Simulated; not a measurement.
**AlSiH (triplet): one geometry, many settings at angle Al2–Si1–H3 = 158.8°**

Aim: run AlSiH (triplet) at one geometry under a spread of methods and options, and see what each costs and gives.

Computed with an electronic-structure code, Gaussian basis. Level: the settings change from run to run.

11 further runs of the same task are left out: 1 for a mislabelled method, 10 that didn't finish.

**1. The system**

The geometry derives from a PBE0/def2-TZVP stationary point (not a proven minimum). One angle is set to the value named; bond lengths are kept.

3 atoms, charge 0, spin multiplicity 3.

Atoms are counted from 1 here; the program's logs count them from 0.

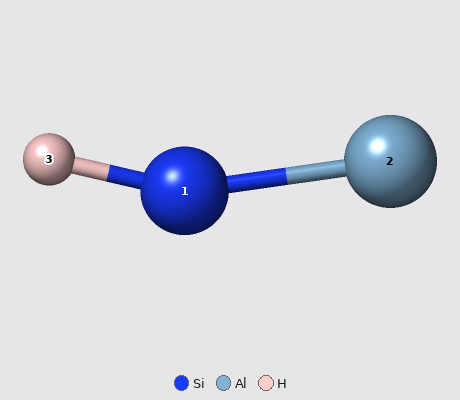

The structure; silicon blue, aluminium light blue, hydrogen pink; atoms are numbered from 1 in the order of the file.

Coordinates:

```xyz
3
charge 0, multiplicity 3
Si    0.0000    0.1070    0.3402
Al    0.0000   -1.7288   -1.1908
H     0.0000    1.6217    0.8507
```

**2. CCSD on ROHF/STO-3G**

Input file in.yaml:

```yaml
crystal:
  periodic: [false, false, false]
  atoms:
    - {symbol: Si, position_ang: [0.000000, 0.107034, 0.340150]}
    - {symbol: Al, position_ang: [0.000000, -1.728753, -1.190850]}
    - {symbol: H, position_ang: [0.000000, 1.621718, 0.850700]}
basis:
  gaussian: {orbitals: STO-3G}
magnetization: {spin_polarized: false, initial_magnetization: 2}
hamiltonian: {pseudopotentials: {relativity: scalar}}
correlation: {method: ccsd, electrons: valence}
```

The run is started by

```sh
$ dft run in.yaml --threads 1 --pin off --events-out ev --progress --plain --max-ram 2393MiB
```

The log of the run:

```text
Functional definition: HF
  name "HF"
  cite "Fock, Z. Phys. 61, 126 (1930) doi:10.1007/BF01340294"
  parent pbe
  exchange = exact_x
  correlation = 0
197 factors; integrals over basis functions are off by at most 4.6e-5 eV
mean field evaluation 1: about -14307.0771 eV, gradient 1.1e1 eV
mean field evaluation 2: about -14307.0868 eV, gradient 1.1e1 eV
mean field evaluation 4: about -14308.1386 eV, gradient 2.5e0 eV
mean field evaluation 8: about -14308.2418 eV, gradient 1.3e-4 eV
mean field evaluation 16: about -14308.2363 eV, gradient 2.1e-1 eV
mean field evaluation 32: about -14303.3181 eV, gradient 2.0e-2 eV
mean field evaluation 64: about -14304.4276 eV, gradient 2.3e-1 eV
mean field evaluation 96: about -14303.3165 eV, gradient 1.1e-2 eV
mean field -14308.24132957 eV, -525.8181703873 hartree, gradient 8.6e-6 eV, S^2 2.000000; 1 other end points of the search recorded, 0 dependent functions left out
mean field evaluation 128: about -14308.3322 eV, gradient 1.4e0 eV
10 core orbitals not correlated: weight in the atoms' cores, before any rotation towards them, 0.999 or more for the frozen orbitals, at most 0.000 for the correlated occupied ones
reference -14308.24132957 eV, -525.8181703873 hartree; 5, 3 occupied and 4, 6 virtual orbitals, 197 factors
second order -1.20782631 eV of doubles, -0.06868296 eV of singles
cycle   1  -1.71169558 eV  change   -4.3e-1 eV  update   8.1e-2
cycle   2  -2.01984268 eV  change   -3.1e-1 eV  update   3.8e-2
cycle   3  -2.04039194 eV  change   -2.1e-2 eV  update   1.2e-2
cycle   4  -2.04388435 eV  change   -3.5e-3 eV  update   7.4e-3
cycle   5  -2.04831404 eV  change   -4.4e-3 eV  update   3.6e-3
cycle   6  -2.04820264 eV  change    1.1e-4 eV  update   1.6e-3
cycle   7  -2.04805517 eV  change    1.5e-4 eV  update   9.8e-4
cycle   8  -2.04890142 eV  change   -8.5e-4 eV  update   4.9e-4
cycle   9  -2.04865440 eV  change    2.5e-4 eV  update   2.1e-4
cycle  10  -2.04865224 eV  change    2.2e-6 eV  update   1.1e-4
cycle  11  -2.04866080 eV  change   -8.6e-6 eV  update   5.8e-5
cycle  12  -2.04870745 eV  change   -4.7e-5 eV  update   2.6e-5
cycle  13  -2.04869589 eV  change    1.2e-5 eV  update   1.1e-5
cycle  14  -2.04868780 eV  change    8.1e-6 eV  update   3.8e-6
Total energy: -14310.29001737 eV, -525.8934582754 hartree
Relativity: scalar
```

It took 0.33 s on 1 thread of Arm Neoverse V1, shared host.

From the report: correlation -2.0487 eV; T1 0.036; largest double amplitude 0.07.

**3. CISDT/6-31G**

Input file in.yaml:

```yaml
crystal:
  periodic: [false, false, false]
  atoms:
    - {symbol: Si, position_ang: [0.000000, 0.107034, 0.340150]}
    - {symbol: Al, position_ang: [0.000000, -1.728753, -1.190850]}
    - {symbol: H, position_ang: [0.000000, 1.621718, 0.850700]}
basis:
  gaussian: {orbitals: 6-31G, point_charges: [{charge: 0.50, position_ang: [4.707, 0.422, -0.226]}]}
magnetization: {spin_polarized: false, initial_magnetization: 2}
correlation: {active_space: {ras: {orbitals: [3, 2, 13], electrons: 8, max_holes: 3, max_particles: 3}, fixed_orbitals: true}}
output: {forces: true}
```

Same command.

The log of the run:

```text
Functional definition: HF
  name "HF"
  cite "Fock, Z. Phys. 61, 126 (1930) doi:10.1007/BF01340294"
  parent pbe
  exchange = exact_x
  correlation = 0
310 factors; integrals over basis functions are off by at most 2.1e-4 eV
mean field evaluation 1: about -14456.5593 eV, gradient 6.0e0 eV
mean field evaluation 2: about -14456.5611 eV, gradient 6.0e0 eV
mean field evaluation 4: about -14457.0680 eV, gradient 1.6e0 eV
mean field evaluation 8: about -14457.1247 eV, gradient 1.3e-2 eV
mean field evaluation 16: about -14456.6155 eV, gradient 3.7e0 eV
mean field -14457.12473322 eV, -531.2895345547 hartree, gradient 1.9e-6 eV, S^2 2.000000; 2 other end points of the search recorded, 0 dependent functions left out
reference -14457.12473322 eV, -531.2895345547 hartree; 15, 13 occupied and 13, 15 virtual orbitals, 310 factors
state -14459.54910733 eV, -531.3786286600 hartree
the calculation of the forces begins
Total energy: -14459.54910733 eV, -531.3786286600 hartree
Atom 0 at     0.000000     0.107034     0.340150 Å, force     0.093979     1.735105     1.258740 eV/Å
Atom 1 at     0.000000    -1.728753    -1.190850 Å, force    -0.051346    -1.062125    -0.954139 eV/Å
Atom 2 at     0.000000     1.621718     0.850700 Å, force    -0.024180    -0.683990    -0.320899 eV/Å
Dipole moment:    -0.128907    -0.196689    -0.195837 e Å
```

It took 1.6 s on 1 thread of Arm Neoverse V1, shared host.

From the report: 182,948 determinants.

**4. CCSDT(Q)/B on UHF/def2-SVP**

Input file in.yaml:

```yaml
crystal:
  periodic: [false, false, false]
  atoms:
    - {symbol: Si, position_ang: [0.000000, 0.107034, 0.340150]}
    - {symbol: Al, position_ang: [0.000000, -1.728753, -1.190850]}
    - {symbol: H, position_ang: [0.000000, 1.621718, 0.850700]}
basis:
  gaussian: {orbitals: def2-SVP, fitting: {mean_field: def2-universal-jkfit}}
magnetization: {spin_polarized: true, initial_magnetization: 2}
hamiltonian: {pseudopotentials: {relativity: none}}
correlation: {method: ccsdt_q_b, electrons: outside_noble_gas}
```

The command is unchanged.

The log of the run:

```text
Functional definition: HF
  name "HF"
  cite "Fock, Z. Phys. 61, 126 (1930) doi:10.1007/BF01340294"
  parent pbe
  exchange = exact_x
  correlation = 0
274 factors; integrals over basis functions are off by at most 4.0e-1 eV
mean field evaluation 1: about -14453.2502 eV, gradient 6.0e0 eV
mean field evaluation 2: about -14453.8435 eV, gradient 2.6e0 eV
mean field evaluation 4: about -14454.0471 eV, gradient 7.7e-1 eV
mean field evaluation 8: about -14454.1086 eV, gradient 5.2e-3 eV
mean field evaluation 16: about -14454.0965 eV, gradient 2.6e-1 eV
mean field evaluation 32: about -14454.0610 eV, gradient 4.7e-1 eV
mean field evaluation 64: about -14452.2233 eV, gradient 2.1e-1 eV
mean field evaluation 96: about -14451.2511 eV, gradient 1.1e-3 eV
mean field evaluation 128: about -14450.3629 eV, gradient 2.6e0 eV
mean field evaluation 160: about -14452.0623 eV, gradient 2.6e0 eV
mean field -14454.10861763 eV, -531.1786943511 hartree, gradient 1.7e-6 eV, S^2 2.207170; 12 other end points of the search recorded, 0 dependent functions left out
determinant -14454.10861763 eV, -531.1786943511 hartree, with singles and doubles -14457.92455254 eV, -531.3189273727 hartree
determinant -14452.22777002 eV, -531.1095744766 hartree, with singles and doubles -14455.97521792 eV, -531.2472906467 hartree
determinant -14452.20415001 eV, -531.1087064571 hartree, with singles and doubles -14456.08768338 eV, -531.2514236762 hartree
determinant -14452.01397623 eV, -531.1017176997 hartree, with singles and doubles -14456.13594951 eV, -531.2531974234 hartree
determinant -14451.65985508 eV, -531.0887039872 hartree, with singles and doubles -14454.96498205 eV, -531.2101651633 hartree
determinant -14451.62196156 eV, -531.0873114261 hartree, with singles and doubles -14455.20509648 eV, -531.2189892059 hartree
determinant -14451.35423357 eV, -531.0774726042 hartree, with singles and doubles -14454.99957592 eV, -531.2114364646 hartree
determinant -14451.25108959 eV, -531.0736821326 hartree, with singles and doubles -14455.12053566 eV, -531.2158816528 hartree
10 core orbitals not correlated: weight in the atoms' cores, before any rotation towards them, 1.000 or more for the frozen orbitals, at most 0.000 for the correlated occupied ones
reference -14454.10861763 eV, -531.1786943511 hartree; 5, 3 occupied and 26, 28 virtual orbitals, 274 factors
second order -2.82163579 eV of doubles, -0.00000000 eV of singles
cycle   1  -3.40619514 eV  change   -5.8e-1 eV  update   9.4e-2
cycle   2  -3.85377309 eV  change   -4.5e-1 eV  update   5.5e-2
cycle   3  -3.95395371 eV  change   -1.0e-1 eV  update   3.2e-2
cycle   4  -3.98882631 eV  change   -3.5e-2 eV  update   2.0e-2
cycle   5  -4.00172145 eV  change   -1.3e-2 eV  update   9.0e-3
cycle   6  -4.00451986 eV  change   -2.8e-3 eV  update   5.2e-3
cycle   7  -4.00534035 eV  change   -8.2e-4 eV  update   3.0e-3
cycle   8  -4.00809707 eV  change   -2.8e-3 eV  update   2.1e-3
cycle   9  -4.00853517 eV  change   -4.4e-4 eV  update   1.3e-3
cycle  10  -4.00776635 eV  change    7.7e-4 eV  update   8.2e-4
cycle  11  -4.00818097 eV  change   -4.1e-4 eV  update   5.0e-4
cycle  12  -4.00841325 eV  change   -2.3e-4 eV  update   3.3e-4
cycle  13  -4.00871172 eV  change   -3.0e-4 eV  update   1.9e-4
cycle  14  -4.00874128 eV  change   -3.0e-5 eV  update   1.1e-4
cycle  15  -4.00866984 eV  change    7.1e-5 eV  update   6.1e-5
cycle  16  -4.00864520 eV  change    2.5e-5 eV  update   3.3e-5
cycle  17  -4.00863351 eV  change    1.2e-5 eV  update   2.1e-5
cycle  18  -4.00863231 eV  change    1.2e-6 eV  update   1.3e-5
cycle  19  -4.00863467 eV  change   -2.4e-6 eV  update   8.7e-6
cycle  20  -4.00863496 eV  change   -2.8e-7 eV  update   5.5e-6
cycle  21  -4.00863479 eV  change    1.7e-7 eV  update   3.5e-6
cycle  22  -4.00863579 eV  change   -1.0e-6 eV  update   2.4e-6
cycle  23  -4.00863676 eV  change   -9.7e-7 eV  update   1.4e-6
cycle  24  -4.00863782 eV  change   -1.1e-6 eV  update   9.7e-7
cycle  25  -4.00863850 eV  change   -6.9e-7 eV  update   6.6e-7
perturbative correction -0.00836600 eV, -0.0003074449 hartree
Total energy: -14458.12562213 eV, -531.3263165439 hartree
```

Wall time 9.5 s (1 thread of Arm Neoverse V1, shared host).

From the report: ⟨S²⟩ of the determinant 2.207 (pure triplet: 2.00); correlation -4.0170 eV; T1 0.057; largest double amplitude 0.10.

**5. CCSD on ROHF/6-31G**

Input file in.yaml:

```yaml
crystal:
  periodic: [false, false, false]
  atoms:
    - {symbol: Si, position_ang: [0.000000, 0.107034, 0.340150]}
    - {symbol: Al, position_ang: [0.000000, -1.728753, -1.190850]}
    - {symbol: H, position_ang: [0.000000, 1.621718, 0.850700]}
basis:
  gaussian: {orbitals: 6-31G}
magnetization: {spin_polarized: false, initial_magnetization: 2}
correlation: {method: ccsd, electrons: all}
scf: {omitted_lower_state_checks: [cluster_reference]}
output: {forces: true}
```

Same command.

The log of the run:

```text
Functional definition: HF
  name "HF"
  cite "Fock, Z. Phys. 61, 126 (1930) doi:10.1007/BF01340294"
  parent pbe
  exchange = exact_x
  correlation = 0
these checks for a lower state are left out or cut short: cluster_reference
310 factors; integrals over basis functions are off by at most 2.1e-4 eV
mean field evaluation 1: about -14456.5582 eV, gradient 5.8e0 eV
mean field evaluation 2: about -14456.5601 eV, gradient 5.8e0 eV
mean field evaluation 4: about -14457.0583 eV, gradient 1.6e0 eV
mean field evaluation 8: about -14457.1114 eV, gradient 1.4e-2 eV
mean field evaluation 16: about -14455.1019 eV, gradient 4.5e-1 eV
mean field evaluation 32: about -14455.1059 eV, gradient 2.3e-6 eV
mean field -14457.11144262 eV, -531.2890461343 hartree, gradient 2.0e-6 eV, S^2 2.000000; 4 other end points of the search recorded, 0 dependent functions left out
reference -14457.11144262 eV, -531.2890461343 hartree; 15, 13 occupied and 13, 15 virtual orbitals, 310 factors
second order -1.80330967 eV of doubles, -0.06242615 eV of singles
cycle   1  -2.31674365 eV  change   -4.5e-1 eV  update   8.5e-2
cycle   2  -2.60419373 eV  change   -2.9e-1 eV  update   4.1e-2
cycle   3  -2.61577922 eV  change   -1.2e-2 eV  update   1.5e-2
cycle   4  -2.62238049 eV  change   -6.6e-3 eV  update   9.8e-3
cycle   5  -2.62804870 eV  change   -5.7e-3 eV  update   6.5e-3
cycle   6  -2.62713994 eV  change    9.1e-4 eV  update   3.2e-3
cycle   7  -2.62915076 eV  change   -2.0e-3 eV  update   1.6e-3
cycle   8  -2.62981712 eV  change   -6.7e-4 eV  update   7.4e-4
cycle   9  -2.62931012 eV  change    5.1e-4 eV  update   3.0e-4
cycle  10  -2.62958470 eV  change   -2.7e-4 eV  update   1.5e-4
cycle  11  -2.62959683 eV  change   -1.2e-5 eV  update   8.2e-5
cycle  12  -2.62961430 eV  change   -1.7e-5 eV  update   4.7e-5
cycle  13  -2.62958391 eV  change    3.0e-5 eV  update   1.9e-5
cycle  14  -2.62958814 eV  change   -4.2e-6 eV  update   8.3e-6
cycle  15  -2.62959197 eV  change   -3.8e-6 eV  update   3.6e-6
cycle  16  -2.62959091 eV  change    1.1e-6 eV  update   1.7e-6
cycle  17  -2.62959061 eV  change    3.1e-7 eV  update   6.4e-7
the calculation of the forces begins
Total energy: -14459.74103323 eV, -531.3856818067 hartree
Atom 0 at     0.000000     0.107034     0.340150 Å, force     0.000000     1.660043     1.191329 eV/Å
Atom 1 at     0.000000    -1.728753    -1.190850 Å, force    -0.000000    -0.991336    -0.889670 eV/Å
Atom 2 at     0.000000     1.621718     0.850700 Å, force    -0.000000    -0.668707    -0.301659 eV/Å
Dipole moment:     0.000000    -0.145516    -0.178022 e Å
Checks for a lower state left out: cluster_reference
```

It took 2.3 s on 1 thread of Arm Neoverse V1, shared host.

From the report: correlation -2.6296 eV; T1 0.024; largest double amplitude 0.09.

(Part 1 of 2 ends here.)
